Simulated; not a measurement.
# AlP+ (quartet): wave-function methods side by side, cc-pVDZ, part 2 of 2

Gaussian basis; cc-pVDZ, core rule «outside noble gas», up to 10 orbitals frozen. The steps go on from the part before.

## 9. CASSCF and MRCISD+Q, 7 electrons in 8 orbitals

The input, in.yaml:

```yaml
crystal:
  periodic: [false, false, false]
  atoms:
    - {symbol: Al, position_ang: [0.000000, 0.000000, 0.000000]}
    - {symbol: P, position_ang: [0.000000, 0.000000, 2.459800]}
basis:
  gaussian: {orbitals: cc-pVDZ}
total_charge: 1
magnetization: {spin_polarized: false, initial_magnetization: 3}
correlation: {method: fic_mrcisd_q, electrons: outside_noble_gas, active_space: {window: {electrons: 7, orbitals: 8}, shells: [{species: Al, l: s, shell: 3}, {species: Al, l: p, shell: 3}, {species: P, l: s, shell: 3}, {species: P, l: p, shell: 3}]}}
```

On the command line:

```bash
$ dft run in.yaml --threads 1 --pin off --events-out ev --progress --plain --max-ram 2393MiB
```

Standard output:

```text
Functional definition: HF
  name "HF"
  cite "Fock, Z. Phys. 61, 126 (1930) doi:10.1007/BF01340294"
  parent pbe
  exchange = exact_x
  correlation = 0
658 factors; integrals over basis functions are off by at most 1.0e-7 eV
mean field evaluation 1: about -15846.2620 eV, gradient 8.3e0 eV
mean field evaluation 2: about -15846.3358 eV, gradient 8.3e0 eV
mean field evaluation 4: about -15847.0520 eV, gradient 9.5e-1 eV
mean field evaluation 8: about -15847.0804 eV, gradient 2.9e-1 eV
mean field evaluation 16: about -15847.0917 eV, gradient 1.2e-6 eV
mean field -15847.09167642 eV, -582.3698775640 hartree, gradient 6.9e-6 eV, S^2 3.750000; 0 other end points of the search recorded, 0 dependent functions left out
reference -15847.09167642 eV, -582.3698775640 hartree; 15, 12 occupied and 21, 24 virtual orbitals, 658 factors
state -15848.38071508 eV, -582.4172488609 hartree
contracted CI cycle   1: correlation 0.00000000 eV, 0.0000000000 hartree, residual 9.96e0 eV
contracted CI cycle   2: correlation -2.30756979 eV, -0.0848016257 hartree, residual 1.88e0 eV
contracted CI cycle   3: correlation -2.37821501 eV, -0.0873977895 hartree, residual 3.28e-1 eV
contracted CI cycle   4: correlation -2.38055161 eV, -0.0874836582 hartree, residual 6.19e-2 eV
contracted CI cycle   5: correlation -2.38063524 eV, -0.0874867315 hartree, residual 1.41e-2 eV
contracted CI cycle   6: correlation -2.38063951 eV, -0.0874868882 hartree, residual 3.04e-3 eV
contracted CI cycle   7: correlation -2.38063970 eV, -0.0874868954 hartree, residual 6.55e-4 eV
state -15848.38071508 eV, -582.4172488609 hartree; corrected -15850.91048146 eV, -582.5102160608 hartree
Total energy: -15850.91048146 eV, -582.5102160608 hartree
Checks for a lower state left out: starts, orbital_swaps
```

Wall time 2.4 s (1 thread of Arm Neoverse V2, shared host).

From the report: 400 determinants; active occupations 1.99, 1.91, 1.00, 1.00, 1.00, 0.04, 0.04, 0.04.

## 10. CASSCF and MRCISD+Q(relaxed), 7 electrons in 8 orbitals

The input, in.yaml:

```yaml
crystal:
  periodic: [false, false, false]
  atoms:
    - {symbol: Al, position_ang: [0.000000, 0.000000, 0.000000]}
    - {symbol: P, position_ang: [0.000000, 0.000000, 2.459800]}
basis:
  gaussian: {orbitals: cc-pVDZ}
total_charge: 1
magnetization: {spin_polarized: false, initial_magnetization: 3}
correlation: {method: fic_mrcisd_q_relaxed, electrons: outside_noble_gas, active_space: {window: {electrons: 7, orbitals: 8}, shells: [{species: Al, l: s, shell: 3}, {species: Al, l: p, shell: 3}, {species: P, l: s, shell: 3}, {species: P, l: p, shell: 3}]}}
```

Launched as before.

Standard output:

```text
Functional definition: HF
  name "HF"
  cite "Fock, Z. Phys. 61, 126 (1930) doi:10.1007/BF01340294"
  parent pbe
  exchange = exact_x
  correlation = 0
658 factors; integrals over basis functions are off by at most 1.0e-7 eV
mean field evaluation 1: about -15846.2620 eV, gradient 8.3e0 eV
mean field evaluation 2: about -15846.3358 eV, gradient 8.3e0 eV
mean field evaluation 4: about -15847.0520 eV, gradient 9.5e-1 eV
mean field evaluation 8: about -15847.0804 eV, gradient 2.9e-1 eV
mean field evaluation 16: about -15847.0917 eV, gradient 1.2e-6 eV
mean field -15847.09167642 eV, -582.3698775640 hartree, gradient 6.9e-6 eV, S^2 3.750000; 0 other end points of the search recorded, 0 dependent functions left out
reference -15847.09167642 eV, -582.3698775640 hartree; 15, 12 occupied and 21, 24 virtual orbitals, 658 factors
state -15848.38071508 eV, -582.4172488609 hartree
contracted CI cycle   1: correlation -0.00000000 eV, -0.0000000000 hartree, residual 9.96e0 eV
contracted CI cycle   2: correlation -2.30756979 eV, -0.0848016257 hartree, residual 1.96e0 eV
contracted CI cycle   3: correlation -2.38556660 eV, -0.0876679556 hartree, residual 5.46e-1 eV
contracted CI cycle   4: correlation -2.39238478 eV, -0.0879185191 hartree, residual 2.14e-1 eV
contracted CI cycle   5: correlation -2.39341734 eV, -0.0879564650 hartree, residual 6.51e-2 eV
contracted CI cycle   6: correlation -2.39353067 eV, -0.0879606297 hartree, residual 2.61e-2 eV
contracted CI cycle   7: correlation -2.39354754 eV, -0.0879612496 hartree, residual 1.16e-2 eV
contracted CI cycle   8: correlation -2.39355083 eV, -0.0879613706 hartree, residual 5.79e-3 eV
contracted CI cycle   9: correlation -2.39355176 eV, -0.0879614048 hartree, residual 2.72e-3 eV
contracted CI cycle  10: correlation -2.39355200 eV, -0.0879614135 hartree, residual 1.32e-3 eV
contracted CI cycle  11: correlation -2.39355205 eV, -0.0879614153 hartree, residual 5.44e-4 eV
state -15848.38071508 eV, -582.4172488609 hartree; corrected -15850.92603530 eV, -582.5107876538 hartree
Total energy: -15850.92603530 eV, -582.5107876538 hartree
Checks for a lower state left out: starts, orbital_swaps
```

Run time: 2.8 s. Hardware: 1 thread of Arm Neoverse V2, shared host.

From the report: 400 determinants; active occupations 1.99, 1.91, 1.00, 1.00, 1.00, 0.04, 0.04, 0.04.

## 11. CASSCF and NEVPT2, 7 electrons in 8 orbitals

The input, in.yaml:

```yaml
crystal:
  periodic: [false, false, false]
  atoms:
    - {symbol: Al, position_ang: [0.000000, 0.000000, 0.000000]}
    - {symbol: P, position_ang: [0.000000, 0.000000, 2.459800]}
basis:
  gaussian: {orbitals: cc-pVDZ}
total_charge: 1
magnetization: {spin_polarized: false, initial_magnetization: 3}
correlation: {method: sc_nevpt2, electrons: outside_noble_gas, active_space: {window: {electrons: 7, orbitals: 8}, shells: [{species: Al, l: s, shell: 3}, {species: Al, l: p, shell: 3}, {species: P, l: s, shell: 3}, {species: P, l: p, shell: 3}]}}
```

Same command.

Standard output:

```text
Functional definition: HF
  name "HF"
  cite "Fock, Z. Phys. 61, 126 (1930) doi:10.1007/BF01340294"
  parent pbe
  exchange = exact_x
  correlation = 0
658 factors; integrals over basis functions are off by at most 1.0e-7 eV
mean field evaluation 1: about -15846.2620 eV, gradient 8.3e0 eV
mean field evaluation 2: about -15846.3358 eV, gradient 8.3e0 eV
mean field evaluation 4: about -15847.0520 eV, gradient 9.5e-1 eV
mean field evaluation 8: about -15847.0804 eV, gradient 2.9e-1 eV
mean field evaluation 16: about -15847.0917 eV, gradient 1.2e-6 eV
mean field -15847.09167642 eV, -582.3698775640 hartree, gradient 6.9e-6 eV, S^2 3.750000; 0 other end points of the search recorded, 0 dependent functions left out
reference -15847.09167642 eV, -582.3698775640 hartree; 15, 12 occupied and 21, 24 virtual orbitals, 658 factors
state -15848.38071508 eV, -582.4172488609 hartree
state -15848.38071508 eV, -582.4172488609 hartree; corrected -15850.32223560 eV, -582.4885984240 hartree
Total energy: -15850.32223560 eV, -582.4885984240 hartree
Checks for a lower state left out: starts, orbital_swaps
```

It took 1.8 s on 1 thread of Arm Neoverse V2, shared host.

From the report: 400 determinants; active occupations 1.99, 1.91, 1.00, 1.00, 1.00, 0.04, 0.04, 0.04.

## 12. Full CI

The input, in.yaml:

```yaml
crystal:
  periodic: [false, false, false]
  atoms:
    - {symbol: Al, position_ang: [0.000000, 0.000000, 0.000000]}
    - {symbol: P, position_ang: [0.000000, 0.000000, 2.459800]}
basis:
  gaussian: {orbitals: cc-pVDZ}
total_charge: 1
magnetization: {spin_polarized: false, initial_magnetization: 3}
correlation: {method: fci, electrons: outside_noble_gas}
```

The command is unchanged.

Standard output:

```text
Functional definition: HF
  name "HF"
  cite "Fock, Z. Phys. 61, 126 (1930) doi:10.1007/BF01340294"
  parent pbe
  exchange = exact_x
  correlation = 0
658 factors; integrals over basis functions are off by at most 1.0e-7 eV
mean field evaluation 1: about -15846.2620 eV, gradient 8.3e0 eV
mean field evaluation 2: about -15846.3358 eV, gradient 8.3e0 eV
mean field evaluation 4: about -15847.0520 eV, gradient 9.5e-1 eV
mean field evaluation 8: about -15847.0804 eV, gradient 2.9e-1 eV
mean field evaluation 16: about -15847.0917 eV, gradient 1.2e-6 eV
mean field -15847.09167642 eV, -582.3698775640 hartree, gradient 6.9e-6 eV, S^2 3.750000; 0 other end points of the search recorded, 0 dependent functions left out
mean field evaluation 32: about -15836.4512 eV, gradient 1.5e1 eV
mean field evaluation 64: about -15843.7127 eV, gradient 1.2e-1 eV
10 core orbitals not correlated: weight in the atoms' cores, before any rotation towards them, 1.000 or more for the frozen orbitals, at most 0.000 for the correlated occupied ones
reference -15847.09167642 eV, -582.3698775640 hartree; 5, 2 occupied and 21, 24 virtual orbitals, 658 factors
state -15850.87931897 eV, -582.5090708601 hartree
Total energy: -15850.87931897 eV, -582.5090708601 hartree
```

It took 2.2 min on 1 thread of Arm Neoverse V2, shared host; peak memory 0.75 GiB.

From the report: 5,352,180 determinants, symmetry A2.

## 13. Natural occupations

Natural occupations of the FCI state about the gap (report; correlated orbitals 1 to 10): 1.946, 1.887, 0.989, 0.986, 0.986, 0.040, 0.040, 0.040, 0.012, 0.012. The count of effectively unpaired electrons, Σ n²(2 − n)², is 3.08; a single determinant of this spin has 3.

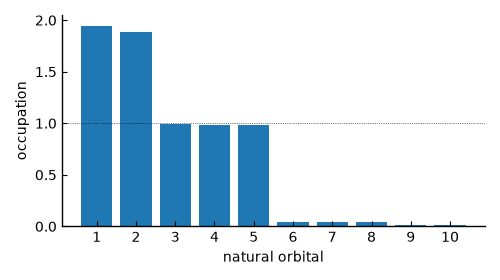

Natural occupations of the FCI state.

## 14. Misses and costs

The yardstick is full CI for this spin, exact in this basis with these frozen cores. Rows without a time are mean-field rows or come out of runs for another level: lower rungs of the coupled-cluster runs, CASSCF and MRCISD of the multireference runs, or the Hartree-Fock search. The times of RCCSD(T), UCCSD(T) include forces.

Differences are taken before rounding.

```tsv
method	energy from the lowest ROHF (kcal/mol)	from FCI (kcal/mol)	time
ROHF	0.00	+87.35	
UHF	-4.56	+82.78	
RMP2	-65.71	+21.64	
UMP2	-65.43	+21.92	
CISD	-80.63	+6.71	0.96 s
RCCSD	-84.17	+3.17	
UCCSD	-84.20	+3.14	
RCCSD(T)	-86.54	+0.80	1.2 s
UCCSD(T)	-86.54	+0.81	1.7 s
BCCD(T)	-86.54	+0.81	0.9 s
RCCSDT	-87.17	+0.18	
UCCSDT	-87.17	+0.17	
RCCSDT(Q)	-87.32	+0.02	3.3 s
UCCSDT(Q)	-87.34	+0.01	3.8 s
CASSCF valence	-29.73	+57.62	
NEVPT2 valence	-74.50	+12.85	1.8 s
MRCISD valence	-84.63	+2.72	
MRCISD+Q valence	-88.06	-0.72	2.4 s
MRCISD+Q(relaxed) valence	-88.42	-1.08	2.8 s
FCI	-87.35	0	2.2 min
```

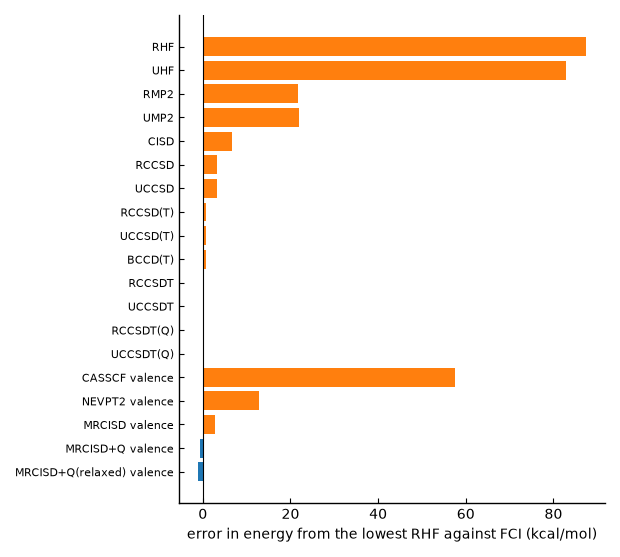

Deviations from FCI, method by method.

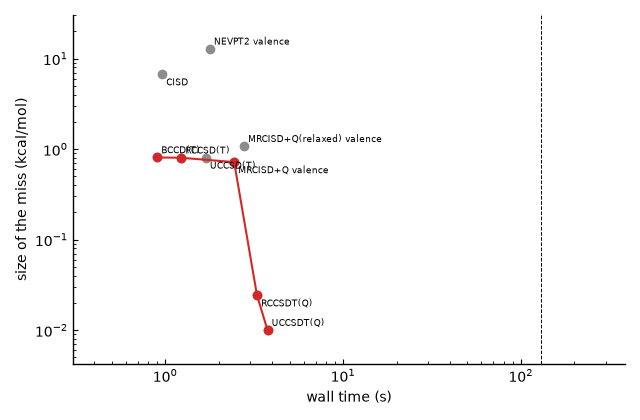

Miss against cost. Red marks the levels that no quicker level drawn beats (of those quicker than the yardstick), and the dashed line is the time of FCI. Misses under 0.01 kcal/mol are drawn at that value. Times are from a shared host.

## 15. Summary of results

What follows sums up all 2 parts.

| quantity | value |
| --- | --- |
| FCI from the ROHF energy | -3.7877 eV |
| RMP2 from FCI | +21.64 kcal/mol |
| UMP2 from FCI | +21.92 kcal/mol |
| RCCSD from FCI | +3.17 kcal/mol |
| RCCSD(T) from FCI | +0.80 kcal/mol |
| UCCSD(T) from FCI | +0.81 kcal/mol |
| RCCSDT(Q) from FCI | +0.02 kcal/mol |
| UCCSDT(Q) from FCI | +0.01 kcal/mol |
| NEVPT2 valence from FCI | +12.85 kcal/mol |
| MRCISD+Q valence from FCI | -0.72 kcal/mol |
| MRCISD+Q(relaxed) valence from FCI | -1.08 kcal/mol |
| levels within 1 kcal/mol (43 meV) | RCCSD(T), UCCSD(T), BCCD(T), RCCSDT, UCCSDT, RCCSDT(Q), UCCSDT(Q), MRCISD+Q valence |
| T1 diagnostic | 0.034 |
| effectively unpaired electrons | 3.08 |

**Reading.** RCCSD(T) misses by +0.80 kcal/mol, 0.9 % of the correlation energy. MRCISD+Q valence, MRCISD+Q(relaxed) valence fall below full CI: the +Q correction isn't variational, and the cores differ from full CI's. One determinant dominates. Of the multireference levels listed MRCISD+Q valence comes nearest in total energy (-0.72 kcal/mol), which doesn't show that its space is the better one. These misses are within one basis, not against nature; the frozen cores of restricted and unrestricted runs differ, which can shift their rows.

Levels on UHF freeze UHF's core orbitals, full CI those of ROHF, so the U rows can settle a little off it for that reason alone.

With open shells the CI space here admits some higher excitations, so it is larger than plain CISD.

UCCSDT(Q) reaches 0.01 kcal/mol from the reference in 3.8 s, where FCI took 2.2 min; the quickest level in the cost chart, BCCD(T), takes 0.9 s and misses by 0.81 kcal/mol.
